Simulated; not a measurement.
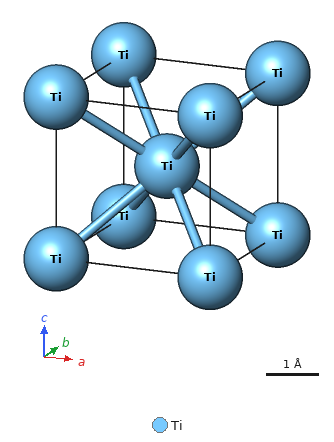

Fig. 1: The input geometry (ball-and-stick view of the cell of the calculation, seen slightly off an axis). Near neighbours in the crystal (not all of them lie inside the picture): Ti has 8 Ti at 2.82 Å.

# Run report: Ti, single-point calculation

The run: single-point calculation of Ti (Im-3m, 2 atoms in the cell). Method and program: DFT PBE, scalar-relativistic, plane waves, PAW, no spin polarisation.

The structure derives from an entry of the Crystallography Open Database. It belongs to a series of runs on one base structure; here: bulk in the cell of the (0 0 1) plane.

## Input file
```yaml
crystal:
  lattice:
    - [3.255505526, 0.0, 0.0]
    - [0.0, 3.255505526, 0.0]
    - [0.0, 0.0, 3.255505526]
  atoms:
    - { symbol: Ti, position: [0.0, 0.0, 0.0] }
    - { symbol: Ti, position: [0.5, 0.5, 0.5] }
basis:
  ecutwfc: 420
kpoints:
  mp_grid: { grid: [10, 10, 12] }
hamiltonian:
  xc: pbe
scf:
  occupations: { method: gaussian, width: 0.1 }
output:
  forces: true
  stress: true
  eigenvalues: true
```

Hardware: 4 threads of Intel Xeon (Granite Rapids), 32 GiB of memory available, shared host.

Run as:
```bash
dft run input.yaml --threads 4 --pin off --max-ram 11264MiB --backend cpu --events-out ev --progress --plain --runs-dir out
```

## Log
```
Warning: crystal.symmetry: narrowed to the stabiliser of the k-point mesh — unitary ops 96 → 32; excluded 64 operations that carry a point of the 10×10×12 mesh (shift [0, 0, 0]) off the mesh (the run samples exactly the mesh kpoints.mp_grid names, as under crystal.symmetry.detect: false, and its converged state has the mesh's symmetry, not the crystal's; ε∞, the Born charges and the force constants of a linear response (`dielectric:` by the response, `phonons.method: dfpt`) are averaged over those of the crystal's operations that the state keeps within a tolerance, where `mesh_tensors`, `unaveraged_element` or `gamma_mean_max_change_ev_ang2` stands beside them; a row that `dielectric.field_direction` solves alone is averaged likewise, with nothing beside; a Γ-centred mesh of equal divisions is mapped onto itself by every operation and keeps the whole group, as does a half-shifted one under kpoints.further_shifts: images)
Engine: dft, x86_64-unknown-linux-gnu
Pseudopotentials: kind: paw
Pseudopotential: Ti, paw, valence charge 12, recommended cutoff 420 eV (normal), Ti.paw
Functional definition: PBE
  parameter kappa = 0.804
  parameter beta = 0.06672455060314922
  exchange = pbe_x(kappa = kappa, mu = beta*pi^2/3)
  correlation = pbe_c(beta = beta)
Crystal: 2 atoms, lattice volume = 34.503 Å³
Basis set: ecut = 420 eV, 691 PW (Γ), exchange–correlation on 48×48×48 points (8 copies of the dense FFT grid, shifted against one another)
Bands: 16, of which v1, the nominal top of the filled ones, is band 12 counted from 1 (11 counted from 0)
Symmetry: 32 space group operations
k-points: 147 of 1200
Non-local potential: Ti, projectors of the file, l = 0: 3, l = 1: 2, l = 2: 3, l = 3: 1
PAW form: soft (Blöchl's): semilocal exchange-correlation on the pseudo side does not see the compensation charge
PAW one-centre angular grid: Ti, 590 points (default); XC on 64 Gauss nodes
Initial density: superposition of atomic densities (neutral atoms: chi_scale 0, normalization atom), corrected by the library's trained network
Initial wavefunctions: pseudopotential atomic-orbital guess
Functional: x = pbe(κ = 0.804, μ = 0.2195149727645171), c = pbe(β = 0.06672455060314922)
SCF iter   1: F=—  HF=-4999.123197 eV  |F-HF|=—  |Δ(HF+E_count)|=         —  Δρ=2.08e-3  dr2=1.17e-3  ethr=1.77e-3  ⟨swp⟩=3.6  Hψ=9629  notcnv=0
preconditioner: auto → none  [metal: Δε(μ)=0.011 eV  Ē_g=2.887 eV  σ=0.100 eV  W_gap=0.06  n_scr=6 (ndim 8)  ℏωp=17.9 eV  f_vac=0.000  D(μ)=4.36/eV (n_scr^D=80)  sad-step TF]
SCF iter   2: F=—  HF=-4999.122752 eV  |F-HF|=—  |Δ(HF+E_count)|=   4.45e-4  Δρ=1.21e-3  dr2=4.05e-4  ethr=4.88e-6  ⟨swp⟩=1.1  Hψ=3554  notcnv=0
SCF iter   3: F=—  HF=-4999.122746 eV  |F-HF|=—  |Δ(HF+E_count)|=   6.41e-6  Δρ=7.01e-5  dr2=1.11e-6  ethr=1.69e-6  ⟨swp⟩=2.0  Hψ=2880  notcnv=0
SCF iter   4: F=—  HF=-4999.122661 eV  |F-HF|=—  |Δ(HF+E_count)|=   8.51e-5  Δρ=2.67e-5  dr2=1.54e-7  ethr=4.62e-9  ⟨swp⟩=2.0  Hψ=4104  notcnv=0
iter 5 did not close the SCF: its close was put off for the readings that it lacked (scf_convergence_deferred on its scf_iter line)
SCF iter   5: F=-4999.122661 eV  HF=-4999.122661 eV  |F-HF|=5.65e-9  |Δ(HF+E_count)|=   4.94e-8  Δρ=4.31e-6  dr2=1.56e-9  ethr=6.42e-10  ⟨swp⟩=2.3  Hψ=3240  notcnv=0
SCF iter   6: F=-4999.122661 eV  HF=-4999.122661 eV  |F-HF|=2.06e-10  |Δ(HF+E_count)|=   6.08e-9  Δρ=8.47e-7  dr2=4.60e-11  ethr=6.48e-12  ⟨swp⟩=1.5  Hψ=7401  notcnv=0
SCF 1 converged in 6 iterations: F = -4999.122661 eV  dr2 = 4.60e-11
  greatest PAW one-centre occupation: 0.999 electrons in one spin orbital (limit 2), on the Ti atom at site 1 (counted from 0), in its partial waves of l = 0
```

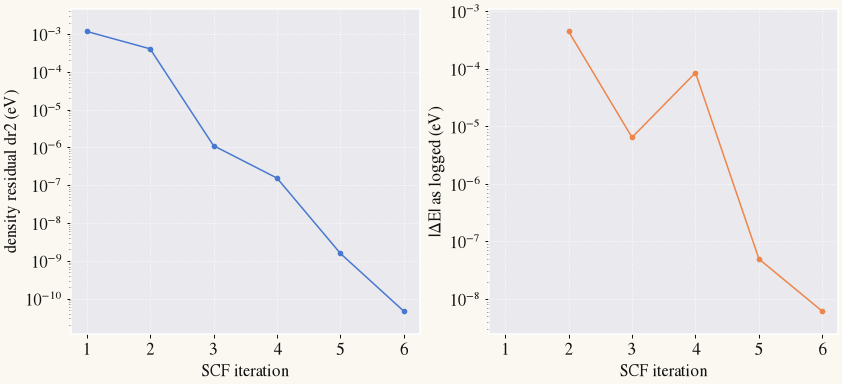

Fig. 2: Convergence of the self-consistent field: density residual dr2 and size of the energy change against the SCF iteration. The residual falls at every step.

```
SCF converged after 6 iterations
Free energy (F): -4999.122661 eV
Harris-Foulkes:  -4999.122661 eV  (|F-HF|=2.06e-10)
Internal energy: -4999.100824 eV  (E = F + TS)
E sigma→0 (E₀):  -4999.111743 eV
Entropy (-TS):   -0.021837 eV (-10.918 meV/atom)
Fermi energy:    13.224979 eV
--- Per-component energies (eV) ---
  E_band       = -310.654452
  E_kinetic    = 545.644777
  E_local      = -1619.402700  (includes V_loc(G=0)·N_el)
  E_nonlocal   = 16.844210
  E_hartree    = 666.317924
  E_xc         = -194.941284
  E_vxc        = -243.893027  (∫ρ·V_xc dr)
  E_paw        = -2095.604879  (= ΣΔE_a)
  E_vpaw       = -342.483991  (= ΣTr[D̂ρ^β])
  E_aug_tail   = 0.000239  (compensation charges beyond the density's cutoff)
  E_ewald      = -2317.959111
  E_smearing   = -0.021837  (= −TS)
  E_closure    = 0.000000  (closes the sum)
  Σ components = -4999.122661   (vs F -4999.122661, Δ=0.00e0)
--- Forces (eV/Å), atoms counted from 1 ---
  atom   1  Ti     0.00000000    -0.00000000     0.00000000
  atom   2  Ti     0.00000000    -0.00000000    -0.00000000
  max |Σ_I F_I| component: 4.84e-29 eV/Å
--- Stress (GPa, compression-positive) ---
       -0.115017       0.000000       0.000000
        0.000000      -0.115017       0.000000
        0.000000       0.000000       0.032760
  P = ⅓ Tr σ = -0.0658 GPa (-0.658 kbar)
--- Band table (eV; the first three rows and the last of 147) ---
  k-point 0: bands = ["-43.2412", "-43.0098", "-19.5787", "-19.5784", "-19.5784", "-19.1050", "-19.1047", "-19.1047", "7.2896", "11.1021", "11.1024", "14.2308", "14.2308", "14.2310", "16.0071", "16.0074"]
  k-point 1: bands = ["-43.2367", "-43.0130", "-19.5791", "-19.5699", "-19.5699", "-19.1220", "-19.1123", "-19.1123", "7.4093", "11.1612", "11.1692", "14.2188", "14.2188", "14.2754", "15.9021", "16.0460"]
  k-point 2: bands = ["-43.2233", "-43.0228", "-19.5789", "-19.5449", "-19.5449", "-19.1700", "-19.1345", "-19.1345", "7.7599", "11.3108", "11.3674", "14.1930", "14.1930", "14.4064", "15.5984", "16.1548"]
  k-point 146: bands = ["-43.0945", "-43.0945", "-19.4464", "-19.4464", "-19.4461", "-19.4461", "-19.4461", "-19.4461", "12.6193", "12.6193", "12.6193", "12.6193", "12.6193", "12.6193", "16.4115", "16.4115"]
```

## Key numbers

| quantity | value |
| --- | --- |
| outcome | converged |
| space group (tolerance 0.01 Å) | Im-3m (229) |
| electrons treated | 24 |
| free energy | −4999.1227 eV |
| Fermi energy | 13.225 eV |
| gap on the k-point mesh | none (metallic) |
| pressure | −0.07 GPa |
| largest force (length of the vector) | under 0.001 eV/Å |
| wall time | 0.58 s (CPU time 1.9 s) |
| peak memory | 0.41 GiB |

## Remarks

Warnings of the run: the k-point mesh lowers the symmetry that the run can use.
